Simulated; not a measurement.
# MnSb: candidate structures, part 2 of 4

2 trial structures of MnSb are relaxed, then compared.

DFT r2SCAN, scalar-relativistic, plane waves, PAW. The steps go on from the part before.

## Step 4: Changing settings: ecutrho_ratio 6, mp_grid.shift [0.5, 0.5, 0.5], dr2_threshold 1.0e-06

File input.yaml:

```yaml
crystal:
  lattice:
    - [0.0, 2.8191939693, 2.8191939693]
    - [2.8191939693, 0.0, 2.8191939693]
    - [2.8191939693, 2.8191939693, 0.0]
  atoms:
    - { symbol: Mn, position: [0.0, 0.0, 0.0], spin: 4.48 }
    - { symbol: Sb, position: [0.5, 0.5, 0.5], spin: -0.2 }
basis:
  ecutwfc: 500
  ecutrho_ratio: 6
kpoints:
  mp_grid: { grid: [18, 18, 18], shift: [0.5, 0.5, 0.5] }
hamiltonian:
  xc: r2scan
scf:
  occupations: { method: gaussian, width: 0.1 }
  convergence: { dr2_threshold: 1.0e-06 }
output:
  forces: true
  eigenvalues: true
  stress: true
magnetization:
  spin_polarized: true
```

Run with:

```
> dft run input.yaml --threads 1 --pin off --max-ram 2560MiB --backend cpu --events-out ev --progress --plain --runs-dir out
```

Output, shortened:

```text
Warning: crystal.symmetry: narrowed to the stabiliser of the k-point mesh — unitary ops 48 → 12; excluded 36 operations that carry a point of the 18×18×18 mesh (shift [0.5, 0.5, 0.5]) off the mesh (the run samples exactly the mesh kpoints.mp_grid names, as under crystal.symmetry.detect: [...]
Warning: scf.convergence.dr2_threshold = 1e-6 eV is looser than this run's default, which is 1e-7 eV or tighter. The error in the forces grows as the threshold's square root, so leave the key out unless less accurate forces are enough
Warning: output.stress: scf.convergence.dr2_threshold = 1e-6 eV is looser than the 2e-10 eV advised for a printed stress (1e-10 eV for each atom of the cell: 2). What an SCF threshold leaves in a stress goes as its square root, and in the free energy as the threshold itself, and one [...]
Warning: RAYON_NUM_THREADS=1 ignored (pool sized by the plan → 1); use --threads N
[...]
SCF converged after 13 iterations
Magnetization: 4.0384 μB (17.0192 up, 12.9808 down)
Absolute magnetization: 4.6247 μB (∫|ρ↑−ρ↓|, with the PAW one-centre terms)
Spin contamination: 0.2715 ħ² per cell (⟨S²⟩ above its minimum at these occupations)
Per-site moments (μB) at R_I (Å): [(4.148245274026241, 1.16291751233625), (-0.17949022803957992, 1.16291751233625)]
Free energy (F): -10403.437742 eV
[...]
E sigma→0 (E₀):  -10403.436309 eV
Entropy (-TS):   -0.002867 eV (-1.434 meV/atom)
Fermi energy:    11.513611 eV
[...]
--- Forces (eV/Å), atoms counted from 1 ---
  atom   1  Mn    -0.00000000    -0.00000000    -0.00000000
  atom   2  Sb     0.00000000    -0.00000000     0.00000000
[...]
--- Stress (GPa, compression-positive) ---
       -0.044791      -0.012700      -0.012700
       -0.012700      -0.044791      -0.012700
       -0.012700      -0.012700      -0.044791
  P = ⅓ Tr σ = -0.0448 GPa (-0.448 kbar)
--- Band table (eV; the first three rows and the last of 1140) ---
[... band rows left out ...]
[...]
```

Wall time 2.6 min (1 thread of Intel Xeon 6975P-C (Granite Rapids), shared host); peak memory 1.4 GiB.

| run | ending | energy change | pressure (GPa) | gap (eV) | abs. moment (μB) | force (eV/Å) | cycles | time |
| --- | --- | --- | --- | --- | --- | --- | --- | --- |
| step 3 | converged | 0 | 0.0 | 0.00 | 4.62 | 0.00 | - | 3.1 min |
| variant | converged | -0.2 meV/atom | 0.0 | 0.00 | 4.62 | 0.00 | 13 | 2.6 min |

Changing the numerical grids, k-point mesh and convergence setting leaves the energy as it was (-0.2 meV/atom).

## Step 5: Candidate B: caesium chloride type (Pm-3m, No. 221)

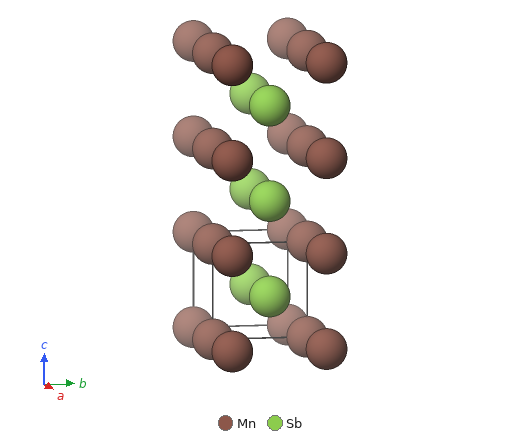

The start of candidate B, seen slightly off an axis (manganese brown, antimony green); 2×1×3 cells, with atoms on the faces drawn twice.

```xyz
2
Lattice="3.5383 0.0000 0.0000 0.0000 3.5383 0.0000 0.0000 0.0000 3.5383" Properties=species:S:1:pos:R:3 pbc="T T T"
Mn    0.0000    0.0000    0.0000
Sb    1.7691    1.7691    1.7691
```

## Step 6: Quick check of gap, pressure and forces (candidate B)

File input.yaml:

```yaml
crystal:
  lattice:
    - [3.5382679942, 0.0, 0.0]
    - [0.0, 3.5382679942, 0.0]
    - [0.0, 0.0, 3.5382679942]
  atoms:
    - { symbol: Mn, position: [0.0, 0.0, 0.0], spin: 4.0 }
    - { symbol: Sb, position: [0.5, 0.5, 0.5] }
basis:
  ecutwfc: 500
kpoints:
  mp_grid: { grid: [6, 6, 6] }
hamiltonian:
  xc: r2scan
scf:
  occupations: { method: gaussian, width: 0.1 }
  lower_state_search: "off"
output:
  forces: true
  stress: true
  eigenvalues: true
  populations: true
magnetization:
  spin_polarized: true
```

Run with:

```
> dft run input.yaml --threads 1 --pin off --max-ram 2560MiB --backend cpu --events-out ev --progress --plain --runs-dir out
```

Output:

```text
[... 49 lines left out ...]
SCF 1 converged in 16 iterations: F = -10402.733709 eV  dr2 = 3.89e-9
this state was not tested for a lower state beside it, because the mixer in use, unlike msr1, does not test its closes by its own steps (another_mixer; see scf.mixing.algorithm and scf.lower_state_search)
SCF converged after 16 iterations
Magnetization: 4.0097 μB (17.0049 up, 12.9951 down)
Absolute magnetization: 4.7636 μB (∫|ρ↑−ρ↓|, with the PAW one-centre terms)
Spin contamination: 0.3717 ħ² per cell (⟨S²⟩ above its minimum at these occupations)
Per-site moments (μB) at R_I (Å): [(4.273694272266047, 1.263994861954527), (-0.25762601082511205, 1.263994861954527)]
Free energy (F): -10402.733709 eV
Harris-Foulkes:  -10402.733709 eV  (|F-HF|=2.40e-8)
Internal energy: -10402.726584 eV  (E = F + TS)
E sigma→0 (E₀):  -10402.730147 eV
Entropy (-TS):   -0.007125 eV (-3.563 meV/atom)
Fermi energy:    12.259525 eV
--- Per-component energies (eV) ---
  E_band       = -452.766448
  E_kinetic    = 505.985250
  E_local      = -3579.177317  (includes V_loc(G=0)·N_el)
  E_nonlocal   = 616.979015
  E_hartree    = 1539.520524
  E_xc         = -234.014600
  E_vxc        = -259.891506  (∫ρ·V_xc dr)
  E_paw        = -5919.870193  (= ΣΔE_a)
  E_vpaw       = -833.556964  (= ΣTr[D̂ρ^β])
  E_aug_tail   = -0.000005  (compensation charges beyond the density's cutoff)
  E_vtau       = 17.856696  (kinetic-family band-sum trace: ∫τ·v_τ [+ j·A + Jᵃ·Aᵃ] dr)
  E_ewald      = -3332.372252
  E_core_change = 0.222994  (= ΣΔE_core)
  E_smearing   = -0.007125  (= −TS)
  E_closure    = -0.000000  (closes the sum)
  Σ components = -10402.733709   (vs F -10402.733709, Δ=0.00e0)
--- Forces (eV/Å), atoms counted from 1 ---
  atom   1  Mn    -0.00000000    -0.00000000    -0.00000000
  atom   2  Sb     0.00000000     0.00000000     0.00000000
  max |Σ_I F_I| component: 2.31e-29 eV/Å
--- Stress (GPa, compression-positive) ---
       -1.981507      -0.000000       0.000000
       -0.000000      -1.981507       0.000000
        0.000000       0.000000      -1.981507
  P = ⅓ Tr σ = -1.9815 GPa (-19.815 kbar)
--- Band table (eV; the first three rows and the last of 40) ---
  k-point 0 ↑: bands = ["-73.4880", "-40.9714", "-40.9714", "-40.9714", "-17.5560", "-17.5560", "-17.5160", "-17.5160", "-17.5160", "-0.0314", "7.7910", "7.7910", "8.6777", "8.6777", "8.6777", "12.5380", "12.5380", "12.5380", "14.5060", "17.9293", "17.9293"]
  k-point 1 ↑: bands = ["-73.4879", "-40.9731", "-40.9713", "-40.9713", "-17.5555", "-17.5444", "-17.5192", "-17.5192", "-17.5157", "0.2888", "7.6898", "7.8212", "8.5288", "8.5288", "8.6813", "10.3290", "13.0416", "13.0416", "15.6330", "18.0862", "20.0277"]
  k-point 2 ↑: bands = ["-73.4877", "-40.9765", "-40.9710", "-40.9710", "-17.5545", "-17.5255", "-17.5255", "-17.5212", "-17.5150", "1.1594", "6.4253", "7.8825", "8.2817", "8.2817", "8.6884", "9.0303", "14.2738", "14.2738", "16.5061", "18.5284", "20.2754"]
  k-point 19 ↓: bands = ["-67.7510", "-35.2598", "-35.2598", "-35.2598", "-17.5772", "-17.5772", "-17.5772", "-17.5112", "-17.5112", "4.7037", "8.1573", "8.1573", "8.1573", "13.8503", "13.8503", "13.8503", "14.5214", "14.5214", "15.4497", "15.4497", "15.4497"]
--- Löwdin populations: 2 sites ---
  site symbol       q [e]    m [muB]
     0     Mn     14.1600     4.3931
     1     Sb     15.6577    -0.4152
  spilling = 0.006076 (of n_electrons = 30.000000)
```

Wall time 8.8 s (1 thread of Intel Xeon 6975P-C (Granite Rapids), shared host); peak memory 0.44 GiB.

By site:

| atom | moment in the atom's sphere (μB) | Löwdin electrons |
| --- | --- | --- |
| Mn1 | 4.27 | 14.16 |
| Sb2 | -0.26 | 15.66 |

The Löwdin counts miss 0.18 of the 30 electrons, which the atomic orbitals do not span, so they are no charges.

The probe gives pressure -2.0 GPa, largest force 0.00 eV/Å, gap on this mesh none (metal). The gap decides the next run's mesh: 16×16×16 points.

(Part 2 of 4 ends here.)
